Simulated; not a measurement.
# C4H6: a spread of methods and bases, part 2 of 2

Gaussian basis; the settings change from run to run.

## Step 8: BLYP/pcseg-2

Set apart from the defaults: atoms shaken by 0.03 Å, relativity set to none, high accuracy, the search for lower states set to full.

Contents of in.yaml:

```yaml
crystal:
  periodic: [false, false, false]
  atoms:
    - {symbol: C, position_ang: [-0.704384, 1.709405, -1.371546]}
    - {symbol: C, position_ang: [-0.051156, 0.867007, -0.710487]}
    - {symbol: C, position_ang: [0.712714, -0.053745, -0.024536]}
    - {symbol: C, position_ang: [-0.096713, -1.029244, 0.840185]}
    - {symbol: H, position_ang: [-1.276299, 2.419525, -1.957790]}
    - {symbol: H, position_ang: [1.310261, -0.711016, -0.669337]}
    - {symbol: H, position_ang: [1.413620, 0.514775, 0.614270]}
    - {symbol: H, position_ang: [0.408915, -1.728731, 1.426012]}
    - {symbol: H, position_ang: [-0.762389, -0.315676, 1.548958]}
    - {symbol: H, position_ang: [-0.781265, -1.633758, 0.313526]}
basis:
  gaussian: {orbitals: pcseg-2}
hamiltonian: {xc: {name: BLYP}, pseudopotentials: {relativity: none}}
accuracy: high
scf: {lower_state_search: full}
output: {forces: true}
```

On the command line:

```sh
$ dft run in.yaml --threads 2 --pin off --events-out ev --progress --plain --max-ram 4352MiB
```

The program printed:

```text
Functional definition: BLYP
  name "BLYP"
  cite "Becke, Phys. Rev. A 38, 3098 (1988) doi:10.1103/PhysRevA.38.3098"
  cite "Lee, Yang & Parr, Phys. Rev. B 37, 785 (1988) doi:10.1103/PhysRevB.37.785"
  parameter beta = 0.0042
  parameter a = 0.04918
  parameter b = 0.132
  parameter c = 0.2533
  parameter d = 0.349
  exchange = b88_x(beta = beta)
  correlation = lyp_c(a = a, b = b, c = c, d = d)
3637 factors; integrals over basis functions are off by at most 7.6e-9 eV
mean field evaluation 1: about -4227.4009 eV, gradient 7.9e1 eV
mean field evaluation 2: about -4227.3979 eV, gradient 7.9e1 eV
mean field evaluation 4: about -4238.4991 eV, gradient 4.2e1 eV
mean field evaluation 8: about -4243.0898 eV, gradient 6.1e-1 eV
mean field evaluation 16: about -4243.0869 eV, gradient 2.1e-4 eV
mean field -4243.08687904 eV, -155.9305667370 hartree, gradient 1.6e-8 eV, S^2 0.000000; 0 other end points of the search recorded, 0 dependent functions left out
the calculation of the forces begins
reference -4243.08693982 eV, -155.9305689709 hartree; 15, 15 occupied and 189, 189 virtual orbitals, 3637 factors
Total energy: -4243.08693982 eV, -155.9305689709 hartree
Atom 0 at    -0.704384     1.709405    -1.371546 Å, force     1.611779    -2.167101     1.679535 eV/Å
Atom 1 at    -0.051156     0.867007    -0.710487 Å, force    -3.575732     4.391440    -3.947523 eV/Å
Atom 2 at     0.712714    -0.053745    -0.024536 Å, force     1.930204    -2.257888     1.631921 eV/Å
Atom 3 at    -0.096713    -1.029244     0.840185 Å, force    -2.432762     3.326463     1.786859 eV/Å
Atom 4 at    -1.276299     2.419525    -1.957790 Å, force     0.313440    -0.382992     0.382412 eV/Å
Atom 5 at     1.310261    -0.711016    -0.669337 Å, force     0.311899     0.369995    -0.437392 eV/Å
Atom 6 at     1.413620     0.514775     0.614270 Å, force     0.130139    -0.307509     0.026575 eV/Å
Atom 7 at     0.408915    -1.728731     1.426012 Å, force     1.575341    -0.758693     1.198068 eV/Å
Atom 8 at    -0.762389    -0.315676     1.548958 Å, force     1.200050    -1.776761    -1.097656 eV/Å
Atom 9 at    -0.781265    -1.633758     0.313526 Å, force    -1.064358    -0.436954    -1.222799 eV/Å
Dipole moment:     0.100766    -0.146659     0.073229 e Å
```

It took 10 s on 2 threads of Intel Xeon 6975P-C, shared host; peak memory 0.99 GiB.

Largest force 6.903 eV/Å, dipole 0.92 D.

## Step 9: wB97X/cc-pVDZ

This run has high accuracy.

Contents of in.yaml:

```yaml
crystal:
  periodic: [false, false, false]
  atoms:
    - {symbol: C, position_ang: [-0.705120, 1.672891, -1.383081]}
    - {symbol: C, position_ang: [-0.052710, 0.883968, -0.755842]}
    - {symbol: C, position_ang: [0.713204, -0.081951, 0.013991]}
    - {symbol: C, position_ang: [-0.167039, -0.996434, 0.861650]}
    - {symbol: H, position_ang: [-1.277070, 2.375036, -1.941814]}
    - {symbol: H, position_ang: [1.320419, -0.679944, -0.673641]}
    - {symbol: H, position_ang: [1.418807, 0.456898, 0.655013]}
    - {symbol: H, position_ang: [0.447580, -1.704386, 1.421245]}
    - {symbol: H, position_ang: [-0.757620, -0.416002, 1.572259]}
    - {symbol: H, position_ang: [-0.857451, -1.561176, 0.233119]}
basis:
  gaussian: {orbitals: cc-pVDZ}
hamiltonian: {xc: {name: wB97X}}
accuracy: high
```

Same command.

The program printed:

```text
Functional definition: wB97X
  name "wB97X"
  cite "Chai & Head-Gordon, J. Chem. Phys. 128, 084106 (2008) doi:10.1063/1.2834918"
  cite "Becke, J. Chem. Phys. 107, 8554 (1997) doi:10.1063/1.475007"
  parameter omega = 0.3/bohr
  parameter cx = 0.157706
  parameter cx1 = 0.726479
  parameter cx2 = 1.04760
  parameter cx3 = -5.70635
  parameter cx4 = 13.2794
  parameter css1 = -4.33879
  parameter css2 = 18.2308
  parameter css3 = -31.7430
  parameter css4 = 17.2901
  parameter cos1 = 2.37031
  parameter cos2 = -11.3995
  parameter cos3 = 6.58405
  parameter cos4 = -3.78132
  # The coefficients of nought are those of the uniform gas.
  exchange = spin_sum(e_x_unif_sr(omega)*poly(b97_u_x, 1 - cx, cx1, cx2, cx3, cx4)) + cx*exact_x_sr(omega)
      + exact_x_lr(omega)
  correlation = spin_sum(e_c_pw_same_spin*poly(b97_u_same, 1, css1, css2, css3, css4))
      + integral(e_c_pw_opposite_spin*poly(b97_u_opposite, 1, cos1, cos2, cos3, cos4))
2017 factors; integrals over basis functions are off by at most 3.0e-9 eV
366 factors; integrals over basis functions are off by at most 2.5e-9 eV
mean field evaluation 1: about -4240.4494 eV, gradient 3.1e1 eV
mean field evaluation 2: about -4242.2657 eV, gradient 1.7e1 eV
mean field evaluation 4: about -4242.9724 eV, gradient 1.2e0 eV
mean field evaluation 8: about -4242.9779 eV, gradient 1.5e-2 eV
mean field evaluation 16: about -4242.9779 eV, gradient 5.6e-6 eV
mean field -4242.97790167 eV, -155.9265618925 hartree, gradient 2.4e-8 eV, S^2 0.000000; 0 other end points of the search recorded, 0 dependent functions left out
reference -4242.97789880 eV, -155.9265617872 hartree; 15, 15 occupied and 71, 71 virtual orbitals, 2017 factors
Total energy: -4242.97789880 eV, -155.9265617872 hartree
```

It took 6 s on 2 threads of Intel Xeon 6975P-C, shared host; peak memory 0.47 GiB.

## Step 10: wB97X/def2-TZVPP

Set apart from the defaults: charge -1, multiplicity 2, restricted open-shell orbitals, atoms shaken by 0.08 Å, finite nuclei.

Contents of in.yaml:

```yaml
crystal:
  periodic: [false, false, false]
  atoms:
    - {symbol: C, position_ang: [-0.691255, 1.756623, -1.210244]}
    - {symbol: C, position_ang: [-0.088201, 1.014415, -0.774956]}
    - {symbol: C, position_ang: [0.709987, -0.210809, -0.119174]}
    - {symbol: C, position_ang: [-0.285711, -1.071755, 0.859500]}
    - {symbol: H, position_ang: [-1.328617, 2.362290, -1.784306]}
    - {symbol: H, position_ang: [1.316237, -0.630070, -0.640571]}
    - {symbol: H, position_ang: [1.416368, 0.555930, 0.721046]}
    - {symbol: H, position_ang: [0.341979, -1.644124, 1.519799]}
    - {symbol: H, position_ang: [-0.860040, -0.341638, 1.610555]}
    - {symbol: H, position_ang: [-0.875640, -1.537477, 0.309741]}
basis:
  gaussian: {orbitals: def2-TZVPP, nuclear_model: gaussian}
total_charge: -1
magnetization: {spin_polarized: false, initial_magnetization: 1}
hamiltonian: {xc: {name: wB97X}}
```

Same command.

The program printed:

```text
Functional definition: wB97X
  name "wB97X"
  cite "Chai & Head-Gordon, J. Chem. Phys. 128, 084106 (2008) doi:10.1063/1.2834918"
  cite "Becke, J. Chem. Phys. 107, 8554 (1997) doi:10.1063/1.475007"
  parameter omega = 0.3/bohr
  parameter cx = 0.157706
  parameter cx1 = 0.726479
  parameter cx2 = 1.04760
  parameter cx3 = -5.70635
  parameter cx4 = 13.2794
  parameter css1 = -4.33879
  parameter css2 = 18.2308
  parameter css3 = -31.7430
  parameter css4 = 17.2901
  parameter cos1 = 2.37031
  parameter cos2 = -11.3995
  parameter cos3 = 6.58405
  parameter cos4 = -3.78132
  # The coefficients of nought are those of the uniform gas.
  exchange = spin_sum(e_x_unif_sr(omega)*poly(b97_u_x, 1 - cx, cx1, cx2, cx3, cx4)) + cx*exact_x_sr(omega)
      + exact_x_lr(omega)
  correlation = spin_sum(e_c_pw_same_spin*poly(b97_u_same, 1, css1, css2, css3, css4))
      + integral(e_c_pw_opposite_spin*poly(b97_u_opposite, 1, cos1, cos2, cos3, cos4))
1074 factors; their error is unknown
282 factors; integrals over basis functions are off by at most 1.2e-5 eV
mean field evaluation 1: about -4234.1848 eV, gradient 3.6e1 eV
mean field evaluation 2: about -4235.8140 eV, gradient 2.5e1 eV
mean field evaluation 4: about -4237.1489 eV, gradient 2.0e0 eV
mean field evaluation 8: about -4237.1701 eV, gradient 1.9e-1 eV
mean field evaluation 16: about -4237.1607 eV, gradient 2.8e-3 eV
mean field evaluation 32: about -4236.2721 eV, gradient 4.9e0 eV
mean field -4237.16071277 eV, -155.7127841436 hartree, gradient 4.7e-5 eV, S^2 0.750000; 4 other end points of the search recorded, 0 dependent functions left out
reference -4237.16069790 eV, -155.7127835972 hartree; 16, 15 occupied and 192, 193 virtual orbitals, 1074 factors
Total energy: -4237.16069790 eV, -155.7127835972 hartree
```

Run time: 8.5 s. Hardware: 2 threads of Intel Xeon 6975P-C, shared host; peak memory 0.63 GiB.

## Step 11: The runs in one table

```csv
level,charge,multiplicity,geometry,functions,energy (eV),time
LC-wPBE/aug-pcseg-2,0,1,relaxed,322,-4242.692,8.5 s
wB97X/def2-TZVPD,0,1,relaxed,202,-4244.395,20 s
B97M-V/6-31++G**,0,3,relaxed,112,-4238.774,6.9 min
LC-wPBE/aug-pcseg-2,-1,2,shaken,322,-4232.413,50 s
SVWN5/6-31++G**,0,1,relaxed,112,-4204.044,2.8 s
wB97X/def2-TZVPD,0,1,shaken,202,-4220.198,5.5 s
BLYP/pcseg-2,0,1,shaken,204,-4243.087,10 s
wB97X/cc-pVDZ,0,1,relaxed,86,-4242.978,6 s
wB97X/def2-TZVPP,-1,2,shaken,208,-4237.161,8.5 s
```

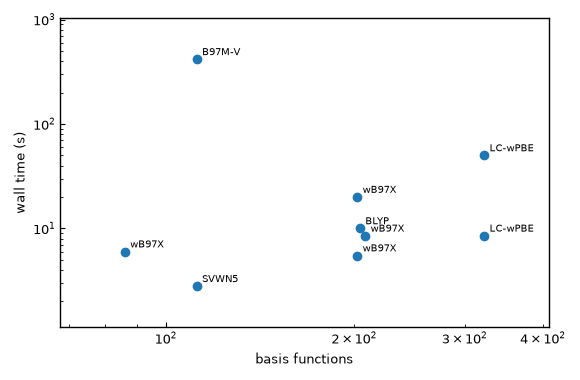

Wall time against the number of basis functions (shared host).

## Step 12: Outcome

The summary covers parts 1 to 2.

| quantity | value |
| --- | --- |
| runs | 9 |
| quickest | SVWN5/6-31++G**, 2.8 s |
| slowest | B97M-V/6-31++G**, 6.9 min |
| spread of total energies, same state and geometry | 40.4 eV |
| dipole, same state and geometry | 0.82 to 0.88 D |

**Reading.** B97M-V/6-31++G** took 149 times as long as SVWN5/6-31++G**. The jobs differ in tasks and options as well as level. The totals spread over 40 eV; they can't be compared across methods or bases. At the PBE0-D4/def2-TZVP geometry and in the same state, runs without warnings or point charges leave forces up to 2.04 eV/Å (SVWN5/6-31++G**), against 102.6 eV/Å where the atoms were moved. At that geometry and state the dipole changes by 6 % between the lowest and highest value.
